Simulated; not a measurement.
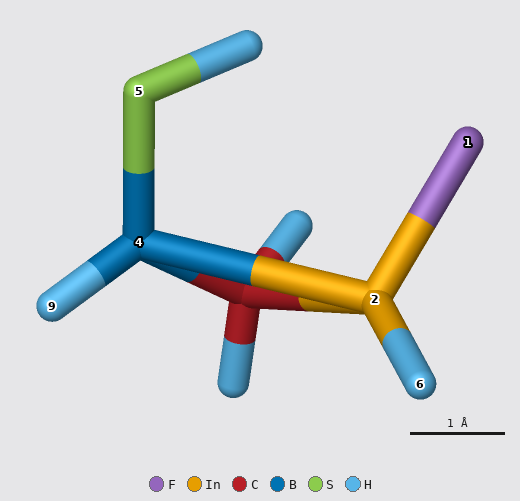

The structure (stick view, seen at a tilt; atoms are numbered from 1 in the order of the input). Sticks mark near contacts.

# CH5BFInS (charge +1): single-point calculation

CH5BFInS, charge +1, multiplicity 2, computed with UKS PBEsol-d4/def2-SVPD.

The geometry comes from this level: PBE0-D4/def2-TZVP. Figures and captions count atoms from 1; the log counts them from 0 in places.

**Input**
```yaml
crystal:
  periodic: [false, false, false]
  atoms:
    - {symbol: F, position_ang: [-1.802033, -0.312399, 1.691299]}
    - {symbol: In, position_ang: [-1.442610, 0.503549, -0.067606]}
    - {symbol: C, position_ang: [0.138693, -0.780653, -0.811317]}
    - {symbol: B, position_ang: [1.251573, 0.178949, -0.402263]}
    - {symbol: S, position_ang: [1.628569, 0.604822, 1.310768]}
    - {symbol: H, position_ang: [-2.408161, 1.854199, -0.415853]}
    - {symbol: H, position_ang: [0.041206, -1.006034, -1.870741]}
    - {symbol: H, position_ang: [-0.039080, -1.651555, -0.177642]}
    - {symbol: H, position_ang: [1.845514, 0.852653, -1.192846]}
    - {symbol: H, position_ang: [0.786328, -0.243531, 1.936181]}
basis:
  gaussian: {orbitals: def2-SVPD}
total_charge: 1
magnetization: {spin_polarized: true, initial_magnetization: 1}
hamiltonian: {xc: {name: PBEsol}, dispersion: d4, pseudopotentials: {relativity: scalar}}
output: {forces: true}
```

Hardware: 4 threads of Arm Neoverse V2, 23 GiB of memory available, shared host.

Launched with:
```bash
dft run in.yaml --threads 4 --pin off --events-out ev --progress --plain --max-ram 10444MiB
```

**What the program printed**
```
Functional definition: PBEsol
  name "PBEsol"
  cite "Perdew et al., Phys. Rev. Lett. 100, 136406 (2008) doi:10.1103/PhysRevLett.100.136406"
  cite "Perdew, Burke & Ernzerhof, Phys. Rev. Lett. 77, 3865 (1996) doi:10.1103/PhysRevLett.77.3865"
  parent pbesol
  exchange = pbesol_x
  correlation = pbesol_c
1456 factors; their error is unknown
mean field evaluation 1: about -20457.2867 eV, gradient 7.4e1 eV
mean field evaluation 2: about -20108.0243 eV, gradient 2.1e2 eV
mean field evaluation 4: about -20461.7793 eV, gradient 7.2e1 eV
mean field evaluation 8: about -20485.8387 eV, gradient 2.2e0 eV
mean field evaluation 16: about -20485.8416 eV, gradient 3.6e-3 eV
mean field evaluation 32: about -20484.5318 eV, gradient 3.4e0 eV
mean field -20485.84158210 eV, -752.8407923399 hartree, gradient 3.9e-5 eV, S^2 0.754651; 4 other end points of the search recorded, 0 dependent functions left out
the calculation of the forces begins
reference -20485.84164798 eV, -752.8407947611 hartree; 31, 30 occupied and 131, 132 virtual orbitals, 1456 factors
Total energy: -20485.91700822 eV, -752.8435641989 hartree
Relativity: scalar
Atom 0 at    -1.802033    -0.312399     1.691299 Å, force     0.290159    -0.229973     0.119088 eV/Å
Atom 1 at    -1.442610     0.503549    -0.067606 Å, force    -0.987646     0.743955     0.264588 eV/Å
Atom 2 at     0.138693    -0.780653    -0.811317 Å, force     1.246122    -0.520802     0.003319 eV/Å
Atom 3 at     1.251573     0.178949    -0.402263 Å, force    -0.053078     0.358586    -0.017372 eV/Å
Atom 4 at     1.628569     0.604822     1.310768 Å, force     0.670446     0.271421     0.000801 eV/Å
Atom 5 at    -2.408161     1.854199    -0.415853 Å, force     0.021035     0.059328    -0.263652 eV/Å
Atom 6 at     0.041206    -1.006034    -1.870741 Å, force    -0.385120     0.029360    -0.719701 eV/Å
Atom 7 at    -0.039080    -1.651555    -0.177642 Å, force    -0.346799    -0.546030     0.462086 eV/Å
Atom 8 at     1.845514     0.852653    -1.192846 Å, force     0.169517     0.209649    -0.265462 eV/Å
Atom 9 at     0.786328    -0.243531     1.936181 Å, force    -0.624637    -0.375495     0.416306 eV/Å
Dipole moment:     0.563108    -0.043715    -0.539808 e Å
```

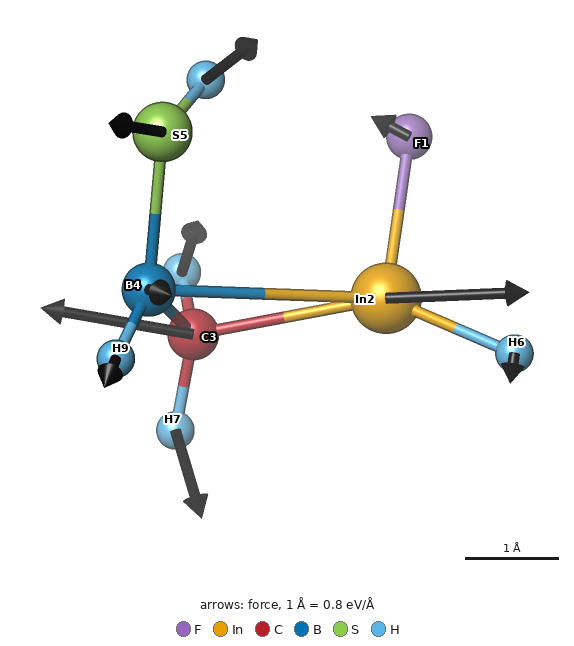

Forces on the atoms as black arrows (ball-and-stick view, seen at a tilt; atoms are numbered from 1 in the order of the input). The largest act on C3 (1.35 eV/Å); In2 (1.26 eV/Å); H10 (0.84 eV/Å); H7 (0.82 eV/Å), among others. The geometry is not a stationary point of this energy.

**Key numbers**

```tsv
quantity	value
outcome	converged
total energy	−20485.9170 eV
mean-field energy	−20485.8416 eV
dispersion energy	−0.0754 eV
⟨S²⟩	0.755
SCF solution under orbital rotations	stable
largest force (length of the vector)	1.351 eV/Å
wall time	6.5 s (CPU time 23 s)
peak memory	0.45 GiB
```
